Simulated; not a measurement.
# NaLi3: single points about a listed cell, part 2 of 2

Aim: see how energy, forces, stress and gap of NaLi3 answer to moves of single atoms, further strains and shifts, distortions that keep the symmetry, other functionals. Nothing is relaxed unless a step says so.

DFT PBEsol, scalar-relativistic, plane waves, PAW.

## Step 6: A change within a subgroup

What differs from the listed cell: strain xx, yy, zz, yz, xz, xy = +0.4, +1.8, +1.9, +0.0, +0.1, +0.0 %; atoms moved by 0.03 Å root mean square, at most 0.04 Å.

File input.yaml:

```yaml
crystal:
  lattice:
    - [-2.3211011735, 2.3586060485, 4.7343405199]
    - [2.3276085946, -2.3586060485, 4.7375826856]
    - [2.3211011735, 2.3586060485, -4.7343405199]
  atoms:
    - { symbol: Na, position: [-0.009193285, 0.0, -0.009193285] }
    - { symbol: Li, position: [0.7522413013, 0.2453409356, 0.4971089747] }
    - { symbol: Li, position: [0.2517680391, 0.7546590644, 0.5069003657] }
    - { symbol: Li, position: [0.5051839446, 0.5, 0.0051839446] }
basis:
  ecutwfc: 420
kpoints:
  mp_grid: { grid: [12, 12, 12] }
hamiltonian:
  xc: pbesol
scf:
  occupations: { method: gaussian, width: 0.1 }
output:
  forces: true
  stress: true
  eigenvalues: true
```

Standard output (excerpt; [...] marks lines left out):

```text
Warning: RAYON_NUM_THREADS=1 ignored (pool sized by the plan → 1); use --threads N
[...]
Pseudopotentials: kind: paw
Pseudopotential: Na, paw, valence charge 9, recommended cutoff 420 eV (normal), Na.paw
Pseudopotential: Li, paw, valence charge 3, recommended cutoff 420 eV (normal), Li.paw
Functional definition: PBEsol
[...]
Crystal: 4 atoms, lattice volume = 103.855 Å³
Basis set: ecut = 420 eV, 2051 PW (Γ), exchange–correlation on 80×80×80 points (8 copies of the dense FFT grid, shifted against one another)
Bands: 13, of which v1, the nominal top of the filled ones, is band 9 counted from 1 (8 counted from 0)
Symmetry: 2 space group operations
Space group: C2 (ITA 5), of the structure as read, at distance tolerance 4.7e-5 Å
k-points: 476 of 1728 (time reversal used)
[...]
SCF iter   1: F=—  HF=-2084.682196 eV  |F-HF|=—  |Δ(HF+E_count)|=         —  Δρ=1.72e-3  dr2=2.64e-3  ethr=1.77e-3  ⟨swp⟩=4.1  Hψ=29241  notcnv=0
[...]
SCF iter   6: F=-2084.678927 eV  HF=-2084.678927 eV  |F-HF|=3.69e-8  |Δ(HF+E_count)|=   1.55e-9  Δρ=6.95e-6  dr2=3.33e-8  ethr=5.56e-10  ⟨swp⟩=5.3  Hψ=28729  notcnv=0
[...]
SCF converged after 6 iterations
Free energy (F): -2084.678927 eV
[...]
E sigma→0 (E₀):  -2084.674118 eV
Entropy (-TS):   -0.009618 eV (-2.404 meV/atom)
Fermi energy:    1.103643 eV
[...]
--- Forces (eV/Å), atoms counted from 1 ---
  atom   1  Na     0.00000000     0.07732203     0.00000000
  atom   2  Li     0.03235851    -0.01185341    -0.00701125
  atom   3  Li    -0.03235851    -0.01185341     0.00701125
  atom   4  Li     0.00000000    -0.05361351     0.00000000
[...]
--- Stress (GPa, compression-positive) ---
       -0.708699       0.000000      -0.042495
        0.000000      -0.706893       0.000000
       -0.042495       0.000000      -0.686008
  P = ⅓ Tr σ = -0.7005 GPa (-7.005 kbar)
--- Band table (eV; the first three rows and the last of 476) ---
  k-point 0: bands = ["-51.0869", "-45.3389", "-45.3321", "-45.3319", "-23.1790", "-23.1781", "-23.1740", "-2.3233", "2.4984", "3.8323", "3.9908", "4.5076", "4.5636"]
[...]
```

Wall time 34 s (1 thread of an x86-64 CPU, shared host); peak memory 1 GiB.

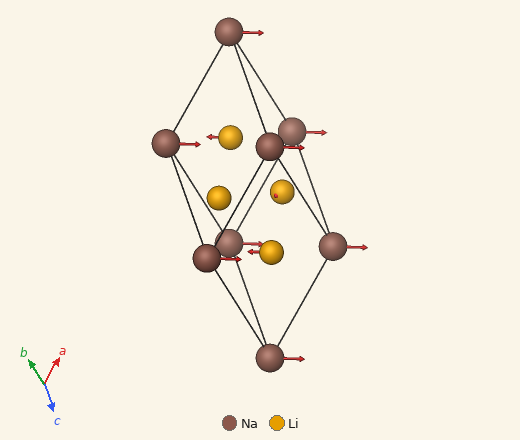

The distorted cell with the forces as red arrows; the longest stands for 0.08 eV/Å.

## Step 7: A change within the space group

Against the listed cell: strain xx, yy, zz, yz, xz, xy = +3.1, +3.1, +1.6, +0.0, +0.0, +0.0 %.

File input.yaml:

```yaml
crystal:
  lattice:
    - [-2.3887350309, 2.3887350309, 4.7247595422]
    - [2.3887350309, -2.3887350309, 4.7247595422]
    - [2.3887350309, 2.3887350309, -4.7247595422]
  atoms:
    - { symbol: Na, position: [0.0, 0.0, 0.0] }
    - { symbol: Li, position: [0.75, 0.25, 0.5] }
    - { symbol: Li, position: [0.25, 0.75, 0.5] }
    - { symbol: Li, position: [0.5, 0.5, 0.0] }
basis:
  ecutwfc: 420
kpoints:
  mp_grid: { grid: [12, 12, 12] }
hamiltonian:
  xc: pbesol
scf:
  occupations: { method: gaussian, width: 0.1 }
output:
  forces: true
  stress: true
  eigenvalues: true
```

Standard output (excerpt; [...] marks lines left out):

```text
Warning: RAYON_NUM_THREADS=1 ignored (pool sized by the plan → 1); use --threads N
[...]
Pseudopotentials: kind: paw
Pseudopotential: Na, paw, valence charge 9, recommended cutoff 420 eV (normal), Na.paw
Pseudopotential: Li, paw, valence charge 3, recommended cutoff 420 eV (normal), Li.paw
Functional definition: PBEsol
[...]
Crystal: 4 atoms, lattice volume = 107.839 Å³
Basis set: ecut = 420 eV, 2103 PW (Γ), exchange–correlation on 80×80×80 points (8 copies of the dense FFT grid, shifted against one another)
Bands: 13, of which v1, the nominal top of the filled ones, is band 9 counted from 1 (8 counted from 0)
Symmetry: 16 space group operations
Space group: I4/mmm (ITA 139), of the structure as read, at distance tolerance 4.8e-5 Å
k-points: 163 of 1728
[...]
SCF iter   1: F=—  HF=-2084.663338 eV  |F-HF|=—  |Δ(HF+E_count)|=         —  Δρ=1.69e-3  dr2=2.77e-3  ethr=1.77e-3  ⟨swp⟩=4.1  Hψ=10036  notcnv=0
[...]
SCF iter   6: F=-2084.659990 eV  HF=-2084.659990 eV  |F-HF|=2.30e-8  |Δ(HF+E_count)|=   4.52e-8  Δρ=5.92e-6  dr2=2.26e-8  ethr=5.56e-10  ⟨swp⟩=5.4  Hψ=8644  notcnv=0
[...]
SCF converged after 6 iterations
Free energy (F): -2084.659990 eV
[...]
E sigma→0 (E₀):  -2084.655028 eV
Entropy (-TS):   -0.009924 eV (-2.481 meV/atom)
Fermi energy:    0.969894 eV
[...]
--- Forces (eV/Å), atoms counted from 1 ---
  atom   1  Na     0.00000000     0.00000000     0.00000000
  atom   2  Li     0.00000000     0.00000000     0.00000000
  atom   3  Li     0.00000000     0.00000000     0.00000000
  atom   4  Li     0.00000000     0.00000000     0.00000000
[...]
--- Stress (GPa, compression-positive) ---
       -1.049615       0.000000       0.000000
        0.000000      -1.049615      -0.000000
        0.000000      -0.000000      -0.977070
  P = ⅓ Tr σ = -1.0254 GPa (-10.254 kbar)
--- Band table (eV; the first three rows and the last of 163) ---
  k-point 0: bands = ["-51.2421", "-45.5337", "-45.5297", "-45.5118", "-23.3321", "-23.3321", "-23.3288", "-2.3876", "2.5056", "3.6964", "3.6964", "4.3109", "4.3550"]
[...]
```

It took 8.3 s on 1 thread of an x86-64 CPU, shared host; peak memory 0.53 GiB.

## Step 8: One atom moved

The change: atom 2 (Li) moved by 0.23 Å.

File input.yaml:

```yaml
crystal:
  lattice:
    - [-2.31583262, 2.31583262, 4.6481579]
    - [2.31583262, -2.31583262, 4.6481579]
    - [2.31583262, 2.31583262, -4.6481579]
  atoms:
    - { symbol: Na, position: [0.0, 0.0, 0.0] }
    - { symbol: Li, position: [0.7742031365, 0.2742031365, 0.5] }
    - { symbol: Li, position: [0.25, 0.75, 0.5] }
    - { symbol: Li, position: [0.5, 0.5, 0.0] }
basis:
  ecutwfc: 420
kpoints:
  mp_grid: { grid: [12, 12, 12] }
hamiltonian:
  xc: pbesol
scf:
  occupations: { method: gaussian, width: 0.1 }
output:
  forces: true
  stress: true
  eigenvalues: true
  populations: true
```

Standard output (excerpt; [...] marks lines left out):

```text
Warning: RAYON_NUM_THREADS=1 ignored (pool sized by the plan → 1); use --threads N
[...]
Pseudopotentials: kind: paw
Pseudopotential: Na, paw, valence charge 9, recommended cutoff 420 eV (normal), Na.paw
Pseudopotential: Li, paw, valence charge 3, recommended cutoff 420 eV (normal), Li.paw
Functional definition: PBEsol
[...]
Crystal: 4 atoms, lattice volume = 99.714 Å³
Basis set: ecut = 420 eV, 1975 PW (Γ), exchange–correlation on 80×80×80 points (8 copies of the dense FFT grid, shifted against one another)
Bands: 13, of which v1, the nominal top of the filled ones, is band 9 counted from 1 (8 counted from 0)
Symmetry: 4 space group operations
Space group: Imm2 (ITA 44), of the structure as read, at distance tolerance 4.6e-5 Å
k-points: 280 of 1728 (time reversal used)
[...]
Free energy (F): -2084.667824 eV
[...]
E sigma→0 (E₀):  -2084.663085 eV
Entropy (-TS):   -0.009477 eV (-2.369 meV/atom)
Fermi energy:    1.241216 eV
[...]
--- Forces (eV/Å), atoms counted from 1 ---
  atom   1  Na     0.00000000     0.00000000     0.15557374
  atom   2  Li     0.00000000     0.00000000    -0.24489110
  atom   3  Li     0.00000000     0.00000000    -0.00786503
  atom   4  Li     0.00000000     0.00000000     0.09718690
[...]
--- Stress (GPa, compression-positive) ---
       -0.079581       0.000000       0.000000
        0.000000      -0.387930       0.000000
        0.000000       0.000000      -0.228708
  P = ⅓ Tr σ = -0.2321 GPa (-2.321 kbar)
--- Band table (eV; the first three rows and the last of 280) ---
  k-point 0: bands = ["-50.9147", "-45.1344", "-45.1268", "-45.1165", "-23.0095", "-23.0060", "-23.0037", "-2.2484", "2.7531", "4.0713", "4.0736", "4.5267", "4.7896"]
[...]
--- Löwdin populations: 4 sites ---
  site symbol       q [e]
     0     Na      8.9587
     1     Li      2.8937
     2     Li      2.8970
     3     Li      2.9427
  spilling = 0.017105 (of n_electrons = 18.000000)
```

Run time: 26 s. Hardware: 1 thread of an x86-64 CPU, shared host; peak memory 0.73 GiB.

Site by site:

```csv
atom,Löwdin electrons
Na1,8.96
Li2,2.89
Li3,2.90
Li4,2.94
```

The Löwdin counts miss 0.31 of the 18 electrons, which the atomic orbitals do not span, so they are no charges.

## Step 9: Summary of results

This closing draws on all 2 parts.

```
step                                 case  energy (meV/atom)  pressure (GPa)  largest force (eV/Å)  gap on the mesh (eV)
   2       a distortion of lower symmetry               +0.0            -1.4                  0.16                  0.00
   3              a single atom displaced             -28.6*            -0.3                  0.05                  0.00
   4  functional and cell changed: r2SCAN                n/a             1.1                  0.00                  0.00
   5      a change within the space group             -25.0*            -0.7                  0.00                  0.00
   6           a change within a subgroup             -24.7*            -0.7                  0.08                  0.00
   7      a change within the space group             -20.0*            -1.0                  0.00                  0.00
   8                       one atom moved             -22.0*            -0.2                  0.24                  0.00
```

Energies are counted from step 2, with the smearing taken to zero; a star marks another k mesh, which can shift energies by itself, so starred rows don't rank against the others. Other atoms or functionals have another zero of energy (n/a). A gap of 0.00 means none on the mesh at this level.

**Reading.** Among the distorted cells of the listed formula and level the largest force, 0.24 eV/Å, acts on Li2 in step 8. The distorted cells of the listed formula and level show no gap on the mesh.
